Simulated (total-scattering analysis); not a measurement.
# Coordination and bond angles in liquid Ni

450 atoms of liquid Ni at 2140 K were simulated by classical molecular dynamics, EAM universal-3 functions (Foiles, Baskes and Daw, Phys. Rev. B 33, 7983 (1986)). The density is 7.27 g/cm³. All curves are averages over 8.4 ps. How it was made: 450 atoms placed at random at 7.86 g/cm³, melted at 2330 K for 8 ps, cooled at 50 K/ps.

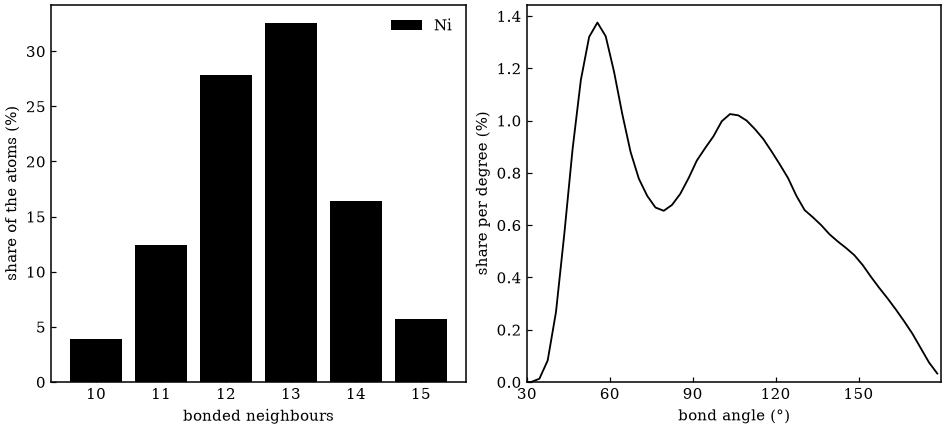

Two atoms count as bonded up to 3.48 Å for Ni–Ni, the first minimum of their pair function. 33 % of the Ni atoms have 13 neighbours (12.65 on average). The angles between two bonds at an atom cluster around 56° and 105°. An angle near 60° belongs to three atoms that are all neighbours of one another, as in dense packings.

Measured cost: 6 s on 1 thread of Intel Xeon Platinum 8488C (Sapphire Rapids), shared host (LAMMPS, dynamics of 13472 steps in all, Ni, 450 atoms).
